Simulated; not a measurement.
## Geometry relaxation of C3H5Al (part 1 of 2)

The run: geometry relaxation of C3H5Al. Method and program: RKS PBE0-D4/def2-TZVP.

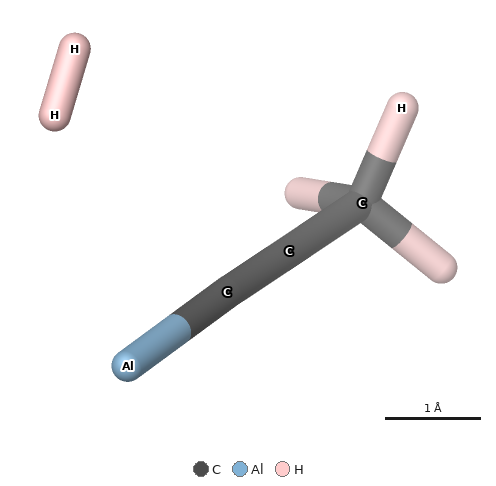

**Figure 1.** The structure as given in the input (stick view, seen at a tilt). Sticks mark near contacts. Bond lengths as drawn: Al–C 1.97 Å, C–C 1.24 to 1.45 Å, C–H 1.11 Å and H–H 0.77 Å.

Input:
```yaml
crystal:
  periodic: [false, false, false]
  atoms:
    - {symbol: C, position_ang: [0.518948, 0.655163, -1.422126]}
    - {symbol: C, position_ang: [-0.307261, 0.653971, -0.225150]}
    - {symbol: C, position_ang: [-1.011793, 0.648430, 0.798278]}
    - {symbol: Al, position_ang: [-2.138322, 0.748708, 2.405830]}
    - {symbol: H, position_ang: [0.871098, -0.369858, -1.665567]}
    - {symbol: H, position_ang: [-0.043179, 1.037494, -2.300846]}
    - {symbol: H, position_ang: [1.414051, 1.299693, -1.291846]}
    - {symbol: H, position_ang: [-0.340359, -2.074608, 3.398290]}
    - {symbol: H, position_ang: [-0.894636, -1.618841, 3.683971]}
basis:
  gaussian: {orbitals: def2-TZVP}
hamiltonian: {xc: pbe0, dispersion: d4}
relax: {f_tol: 0.005, max_steps: 200}
```

Command:
```bash
dft run in.yaml --threads 2 --pin off --events-out ev --progress --plain --max-ram 4352MiB
```

What the program printed:
```
Functional definition: PBE0
  name "PBE0"
  cite "Adamo & Barone, J. Chem. Phys. 110, 6158 (1999) doi:10.1063/1.478522"
  cite "Perdew, Burke & Ernzerhof, Phys. Rev. Lett. 77, 3865 (1996) doi:10.1103/PhysRevLett.77.3865"
  parent pbe
  parameter a = 0.25
  parameter kappa = 0.804
  parameter beta = 0.06672455060314922
  exchange = (1 - a)*pbe_x(kappa = kappa, mu = beta*pi^2/3) + a*exact_x
  correlation = pbe_c(beta = beta)
1039 factors; their error is unknown
mean field evaluation 1: about -9772.9678 eV, gradient 5.4e1 eV
mean field evaluation 2: about -9748.7710 eV, gradient 9.9e1 eV
mean field evaluation 4: about -9779.9022 eV, gradient 1.7e1 eV
mean field evaluation 8: about -9780.5817 eV, gradient 1.5e-1 eV
mean field evaluation 16: about -9780.5939 eV, gradient 1.7e-4 eV
mean field -9780.59386649 eV, -359.4301950688 hartree, gradient 3.1e-5 eV, S^2 0.000000; 0 other end points of the search recorded, 0 dependent functions left out
the calculation of the forces begins
reference -9780.59389961 eV, -359.4301962861 hartree; 18, 18 occupied and 142, 142 virtual orbitals, 1039 factors
relax step   1: F+E_penalty+E_count = -9780.73150704 eV  Δ(F+E_penalty+E_count) = +0.000e0 eV  max|allowed force component| = 1.522e0 eV/Å  Δτ_max = 0.0000 Å  (29 SCF iters, accepted)
these checks for a lower state are left out or cut short: starts, cluster_reference, orbital_swaps, neighbouring_geometries, increment
1039 factors; their error is unknown
mean field -9780.64713567 eV, -359.4321526752 hartree, gradient 1.3e-5 eV, S^2 0.000000; 0 other end points of the search recorded, 0 dependent functions left out
[... from here on the field's lines of each further geometry are left out, up to the last ...]
relax step   2: F+E_penalty+E_count = -9780.78443222 eV  Δ(F+E_penalty+E_count) = -5.293e-2 eV  max|allowed force component| = 1.531e-1 eV/Å  Δτ_max = 0.0630 Å  (32 SCF iters, accepted)
relax step   3: F+E_penalty+E_count = -9780.78687805 eV  Δ(F+E_penalty+E_count) = -2.446e-3 eV  max|allowed force component| = 3.978e-2 eV/Å  Δτ_max = 0.0372 Å  (32 SCF iters, accepted)
relax step   4: F+E_penalty+E_count = -9780.78739862 eV  Δ(F+E_penalty+E_count) = -5.206e-4 eV  max|allowed force component| = 2.599e-2 eV/Å  Δτ_max = 0.0250 Å  (34 SCF iters, accepted)
relax step   5: F+E_penalty+E_count = -9780.78426507 eV  Δ(F+E_penalty+E_count) = +3.134e-3 eV  max|allowed force component| = 3.918e-1 eV/Å  Δτ_max = 0.0918 Å  (32 SCF iters, rejected (line search))
relax step   6: F+E_penalty+E_count = -9780.78801460 eV  Δ(F+E_penalty+E_count) = -6.160e-4 eV  max|allowed force component| = 7.846e-2 eV/Å  Δτ_max = 0.0447 Å  (33 SCF iters, accepted)
relax step   7: F+E_penalty+E_count = -9780.78757767 eV  Δ(F+E_penalty+E_count) = +4.369e-4 eV  max|allowed force component| = 2.348e-1 eV/Å  Δτ_max = 0.0721 Å  (34 SCF iters, rejected (line search))
relax step   8: F+E_penalty+E_count = -9780.78862251 eV  Δ(F+E_penalty+E_count) = -6.079e-4 eV  max|allowed force component| = 4.035e-2 eV/Å  Δτ_max = 0.0360 Å  (34 SCF iters, accepted)
relax step   9: F+E_penalty+E_count = -9780.78929959 eV  Δ(F+E_penalty+E_count) = -6.771e-4 eV  max|allowed force component| = 4.995e-2 eV/Å  Δτ_max = 0.0484 Å  (34 SCF iters, accepted)
relax step  10: F+E_penalty+E_count = -9780.78973023 eV  Δ(F+E_penalty+E_count) = -4.306e-4 eV  max|allowed force component| = 1.513e-1 eV/Å  Δτ_max = 0.0731 Å  (34 SCF iters, accepted)
relax step  11: F+E_penalty+E_count = -9780.79085968 eV  Δ(F+E_penalty+E_count) = -1.129e-3 eV  max|allowed force component| = 1.131e-1 eV/Å  Δτ_max = 0.0589 Å  (34 SCF iters, accepted)
relax step  12: F+E_penalty+E_count = -9780.79269884 eV  Δ(F+E_penalty+E_count) = -1.839e-3 eV  max|allowed force component| = 1.466e-1 eV/Å  Δτ_max = 0.1403 Å  (33 SCF iters, accepted)
relax step  13: F+E_penalty+E_count = -9780.79210240 eV  Δ(F+E_penalty+E_count) = +5.964e-4 eV  max|allowed force component| = 4.340e-1 eV/Å  Δτ_max = 0.1946 Å  (33 SCF iters, rejected (line search))
relax step  14: F+E_penalty+E_count = -9780.79433204 eV  Δ(F+E_penalty+E_count) = -1.633e-3 eV  max|allowed force component| = 1.250e-1 eV/Å  Δτ_max = 0.0934 Å  (34 SCF iters, accepted)
relax step  15: F+E_penalty+E_count = -9780.79561168 eV  Δ(F+E_penalty+E_count) = -1.280e-3 eV  max|allowed force component| = 1.791e-1 eV/Å  Δτ_max = 0.0967 Å  (34 SCF iters, accepted)
relax step  16: F+E_penalty+E_count = -9780.79664417 eV  Δ(F+E_penalty+E_count) = -1.032e-3 eV  max|allowed force component| = 2.062e-1 eV/Å  Δτ_max = 0.0711 Å  (34 SCF iters, accepted)
relax step  17: F+E_penalty+E_count = -9780.79799180 eV  Δ(F+E_penalty+E_count) = -1.348e-3 eV  max|allowed force component| = 1.151e-1 eV/Å  Δτ_max = 0.0470 Å  (34 SCF iters, accepted)
relax step  18: F+E_penalty+E_count = -9780.79929135 eV  Δ(F+E_penalty+E_count) = -1.300e-3 eV  max|allowed force component| = 9.019e-2 eV/Å  Δτ_max = 0.1205 Å  (33 SCF iters, accepted)
relax step  19: F+E_penalty+E_count = -9780.79975953 eV  Δ(F+E_penalty+E_count) = -4.682e-4 eV  max|allowed force component| = 1.698e-1 eV/Å  Δτ_max = 0.0694 Å  (33 SCF iters, accepted)
relax step  20: F+E_penalty+E_count = -9780.80037075 eV  Δ(F+E_penalty+E_count) = -6.112e-4 eV  max|allowed force component| = 4.702e-2 eV/Å  Δτ_max = 0.0218 Å  (33 SCF iters, accepted)
relax step  21: F+E_penalty+E_count = -9780.80059886 eV  Δ(F+E_penalty+E_count) = -2.281e-4 eV  max|allowed force component| = 8.531e-3 eV/Å  Δτ_max = 0.0287 Å  (33 SCF iters, accepted)
relax step  22: F+E_penalty+E_count = -9780.80081309 eV  Δ(F+E_penalty+E_count) = -2.142e-4 eV  max|allowed force component| = 6.342e-2 eV/Å  Δτ_max = 0.0667 Å  (32 SCF iters, accepted)
relax step  23: F+E_penalty+E_count = -9780.80094124 eV  Δ(F+E_penalty+E_count) = -1.281e-4 eV  max|allowed force component| = 3.788e-2 eV/Å  Δτ_max = 0.0359 Å  (32 SCF iters, accepted)
relax step  24: F+E_penalty+E_count = -9780.80103330 eV  Δ(F+E_penalty+E_count) = -9.206e-5 eV  max|allowed force component| = 9.765e-3 eV/Å  Δτ_max = 0.0264 Å  (34 SCF iters, accepted)
relax step  25: F+E_penalty+E_count = -9780.80112069 eV  Δ(F+E_penalty+E_count) = -8.739e-5 eV  max|allowed force component| = 9.989e-3 eV/Å  Δτ_max = 0.0387 Å  (33 SCF iters, accepted)
relax step  26: F+E_penalty+E_count = -9780.80117255 eV  Δ(F+E_penalty+E_count) = -5.186e-5 eV  max|allowed force component| = 2.540e-2 eV/Å  Δτ_max = 0.0466 Å  (33 SCF iters, accepted)
relax step  27: F+E_penalty+E_count = -9780.80119628 eV  Δ(F+E_penalty+E_count) = -2.373e-5 eV  max|allowed force component| = 2.086e-2 eV/Å  Δτ_max = 0.0064 Å  (35 SCF iters, accepted)
relax step  28: F+E_penalty+E_count = -9780.80123283 eV  Δ(F+E_penalty+E_count) = -3.655e-5 eV  max|allowed force component| = 4.042e-3 eV/Å  Δτ_max = 0.0066 Å  (34 SCF iters, accepted)
the calculation of the forces begins
reference -9780.65917017 eV, -359.4325949349 hartree; 18, 18 occupied and 142, 142 virtual orbitals, 1039 factors
relax step  29: F+E_penalty+E_count = -9780.80123653 eV  Δ(F+E_penalty+E_count) = -3.703e-6 eV  max|allowed force component| = 9.664e-4 eV/Å  Δτ_max = 0.0081 Å  (34 SCF iters, accepted)
1039 factors; their error is unknown
mean field evaluation 224: about -9779.2007 eV, gradient 2.3e1 eV
```

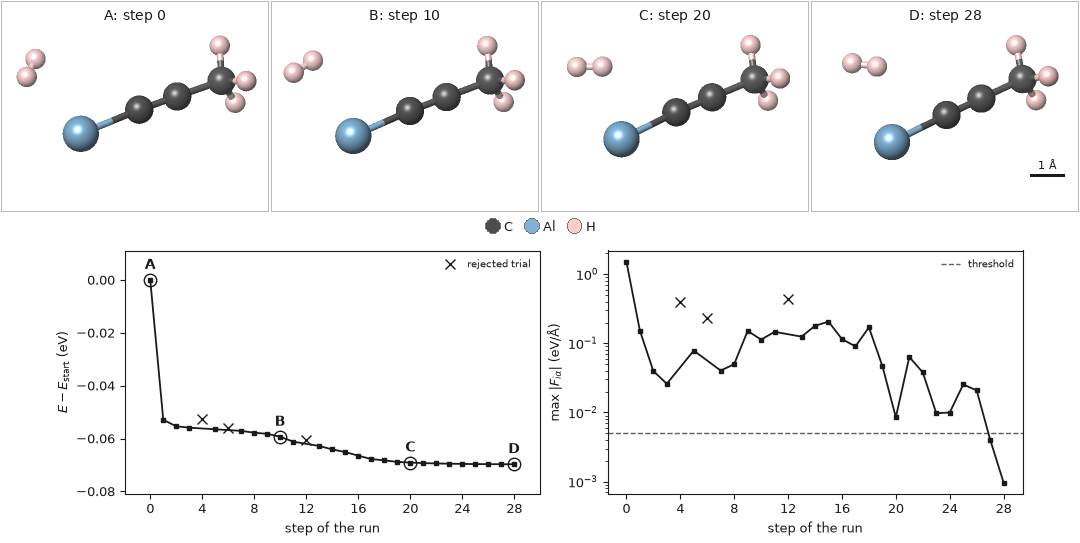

**Figure 2.** Frames of the relaxation (ball-and-stick view, seen at a tilt) above the curves, on which the letters mark them (the first geometry is step 0 here and step 1 in the log).

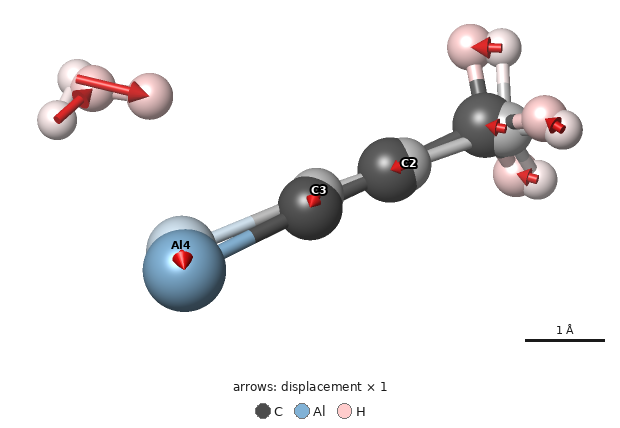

**Figure 3.** Start (faint) and end (solid) with the displacements as red arrows, at true length (ball-and-stick view, seen at a tilt). The two geometries are laid on each other by the best rigid fit. Over 28 geometry steps the energy falls by 0.070 eV. Largest force component: 1.5 eV/Å at the start, 0.00097 eV/Å at the end. The line search rejected the trial steps at points 4, 6, 12 (counted from 0) and went back. The atom that moves furthest after the best rigid fit is H8 (0.99 Å). Largest moves by element: H 0.99 Å, Al 0.36 Å, C 0.28 Å. Among the contacts that change: H8–H9 0.772 → 0.748 Å, C2–C3 1.242 → 1.220 Å, C1–H5 1.111 → 1.093 Å, C3–Al4 1.966 → 1.951 Å. (Atoms are counted from 1 in the order of the input.)

```
mean field -9780.65913842 eV, -359.4325937679 hartree, gradient 1.2e-5 eV, S^2 0.000000; 1 other end points of the search recorded, 0 dependent functions left out
the calculation of the forces begins
reference -9780.65917017 eV, -359.4325949349 hartree; 18, 18 occupied and 142, 142 virtual orbitals, 1039 factors
Total energy: -9780.80126829 eV, -359.4378169444 hartree
Atom 0 at     0.497833     0.500533    -1.189473 Å, force    -0.000339    -0.000480    -0.000388 eV/Å
Atom 1 at    -0.394736     0.652364    -0.060243 Å, force    -0.000348     0.000831    -0.000242 eV/Å
Atom 2 at    -1.146053     0.779098     0.891991 Å, force     0.000840    -0.000775    -0.000966 eV/Å
Atom 3 at    -2.371823     1.023991     2.390507 Å, force     0.000514     0.000061    -0.000396 eV/Å
Atom 4 at     0.816560    -0.539545    -1.297124 Å, force    -0.000352     0.000874     0.000507 eV/Å
Atom 5 at     0.005931     0.801650    -2.117998 Å, force    -0.000288    -0.000470     0.000883 eV/Å
Atom 6 at     1.391622     1.117258    -1.064651 Å, force     0.000104     0.000063     0.000518 eV/Å
Atom 7 at    -0.310796    -1.489689     2.595231 Å, force    -0.000349    -0.000398     0.000921 eV/Å
Atom 8 at    -0.419991    -1.865509     3.232595 Å, force     0.000217     0.000295    -0.000837 eV/Å
Dipole moment:     0.279025    -0.051377    -0.347481 e Å
```

Trajectory as extended XYZ (Å, eV, eV/Å), 29 frames, from step=1 to step=29:
```
9
Properties=species:S:1:pos:R:3:forces:R:3 step=1 energy=-9780.73151
C     0.5189    0.6552   -1.4221    0.2101   0.0013  -0.3188
C    -0.3073    0.6540   -0.2251   -0.9973  -0.0042   1.4392
C    -1.0118    0.6484    0.7983    1.0548   0.0239  -1.5218
Al   -2.1383    0.7487    2.4058    0.1243  -0.0001  -0.2001
H     0.8711   -0.3699   -1.6656   -0.1883   0.5107   0.1459
H    -0.0432    1.0375   -2.3008    0.2450  -0.1976   0.4742
H     1.4141    1.2997   -1.2918   -0.4543  -0.3242  -0.0229
H    -0.3404   -2.0746    3.3983   -0.5608   0.4701   0.2789
H    -0.8946   -1.6188    3.6840    0.5665  -0.4800  -0.2746
9
Properties=species:S:1:pos:R:3:forces:R:3 step=2 energy=-9780.78443
C     0.5164    0.6568   -1.4207    0.0788  -0.0013  -0.1163
C    -0.3138    0.6688   -0.2335   -0.0143  -0.0084   0.0201
C    -1.0120    0.6746    0.7675    0.0004   0.0139   0.0079
Al   -2.1417    0.7874    2.3600    0.0526  -0.0001  -0.0899
H     0.8609   -0.3607   -1.6490   -0.0579   0.1531   0.0432
H    -0.0373    1.0300   -2.2926    0.0735  -0.0573   0.1420
H     1.4025    1.2917   -1.2871   -0.1366  -0.0947  -0.0084
H    -0.3342   -2.0991    3.4220   -0.0058   0.0127  -0.0061
H    -0.8724   -1.6694    3.7143    0.0094  -0.0179   0.0074
9
Properties=species:S:1:pos:R:3:forces:R:3 step=3 energy=-9780.78688
C     0.5169    0.6565   -1.4211    0.0036   0.0007  -0.0058
C    -0.3172    0.6777   -0.2386    0.0120  -0.0103  -0.0153
C    -1.0190    0.6916    0.7584   -0.0227   0.0113   0.0398
Al   -2.1522    0.8134    2.3408    0.0116  -0.0005  -0.0255
H     0.8572   -0.3587   -1.6404   -0.0017  -0.0056   0.0035
H    -0.0312    1.0247   -2.2921   -0.0068   0.0020  -0.0014
H     1.3996    1.2869   -1.2868    0.0027   0.0038   0.0051
H    -0.3233   -2.1137    3.4252   -0.0079   0.0137  -0.0044
H    -0.8623   -1.6983    3.7355    0.0093  -0.0151   0.0040
9
Properties=species:S:1:pos:R:3:forces:R:3 step=4 energy=-9780.78740
C     0.5172    0.6547   -1.4193   -0.0041   0.0016   0.0045
C    -0.3194    0.6816   -0.2389   -0.0008  -0.0089   0.0020
C    -1.0238    0.7010    0.7564    0.0042   0.0078   0.0026
Al   -2.1605    0.8281    2.3330   -0.0069   0.0000   0.0027
H     0.8560   -0.3619   -1.6334    0.0033  -0.0119  -0.0017
H    -0.0290    1.0204   -2.2922   -0.0063   0.0038  -0.0099
H     1.4002    1.2843   -1.2848    0.0101   0.0069   0.0017
H    -0.3161   -2.1101    3.4105   -0.0255   0.0258   0.0072
H    -0.8561   -1.7180    3.7495    0.0260  -0.0252  -0.0090
9
Properties=species:S:1:pos:R:3:forces:R:3 step=5 energy=-9780.78427 accepted=F
C     0.5179    0.6471   -1.4109   -0.0099   0.0010   0.0113
C    -0.3230    0.6848   -0.2336   -0.0248  -0.0044   0.0326
C    -1.0319    0.7145    0.7588    0.0443  -0.0017  -0.0472
Al   -2.1778    0.8513    2.3263   -0.0226   0.0023   0.0249
H     0.8544   -0.3722   -1.6159    0.0045  -0.0058  -0.0046
H    -0.0251    1.0080   -2.2880    0.0002   0.0011  -0.0079
H     1.4018    1.2757   -1.2771    0.0082   0.0030  -0.0028
H    -0.3039   -2.0612    3.3338   -0.3916   0.2191   0.3212
H    -0.8438   -1.7679    3.7874    0.3918  -0.2146  -0.3276
9
Properties=species:S:1:pos:R:3:forces:R:3 step=6 energy=-9780.78802
C     0.5175    0.6512   -1.4153   -0.0017   0.0014   0.0010
C    -0.3200    0.6814   -0.2353   -0.0042  -0.0060   0.0041
C    -1.0256    0.7044    0.7592    0.0098   0.0040  -0.0023
Al   -2.1676    0.8349    2.3322   -0.0062   0.0007   0.0015
H     0.8555   -0.3665   -1.6270    0.0006  -0.0013  -0.0001
H    -0.0282    1.0156   -2.2895   -0.0001  -0.0004  -0.0005
H     1.4010    1.2806   -1.2815    0.0011  -0.0003   0.0000
H    -0.3124   -2.0844    3.3742   -0.0778   0.0570   0.0479
H    -0.8516   -1.7370    3.7639    0.0785  -0.0551  -0.0516
9
Properties=species:S:1:pos:R:3:forces:R:3 step=7 energy=-9780.78758 accepted=F
C     0.5176    0.6454   -1.4082   -0.0048   0.0013   0.0051
C    -0.3214    0.6800   -0.2294   -0.0107  -0.0042   0.0118
C    -1.0287    0.7075    0.7638    0.0222  -0.0017  -0.0148
Al   -2.1761    0.8433    2.3321   -0.0140   0.0034   0.0104
H     0.8545   -0.3732   -1.6167    0.0023  -0.0047  -0.0015
H    -0.0266    1.0081   -2.2839   -0.0011   0.0007  -0.0042
H     1.4017    1.2740   -1.2749    0.0047   0.0018  -0.0002
H    -0.3101   -2.0399    3.3175   -0.2335   0.1268   0.1957
H    -0.8421   -1.7650    3.7805    0.2348  -0.1235  -0.2023
9
Properties=species:S:1:pos:R:3:forces:R:3 step=8 energy=-9780.78862
C     0.5170    0.6475   -1.4102    0.0032  -0.0004  -0.0039
C    -0.3192    0.6780   -0.2294   -0.0086  -0.0022   0.0071
C    -1.0240    0.7023    0.7655    0.0069   0.0021   0.0010
Al   -2.1738    0.8378    2.3330   -0.0032   0.0005  -0.0014
H     0.8548   -0.3702   -1.6223    0.0008  -0.0007  -0.0001
H    -0.0294    1.0118   -2.2841   -0.0003  -0.0008   0.0014
H     1.4008    1.2769   -1.2775    0.0006  -0.0009   0.0002
H    -0.3113   -2.0623    3.3457   -0.0396   0.0310   0.0221
H    -0.8465   -1.7417    3.7601    0.0403  -0.0286  -0.0264
```

Time and hardware: a run of the PBE0-D4/def2-TZVP calculation behind this (9 atoms in its input) needed 59 s (wall time) on 2 threads of Intel Xeon Platinum 8488C. The host was shared, so the time is rough. The program was a development build.
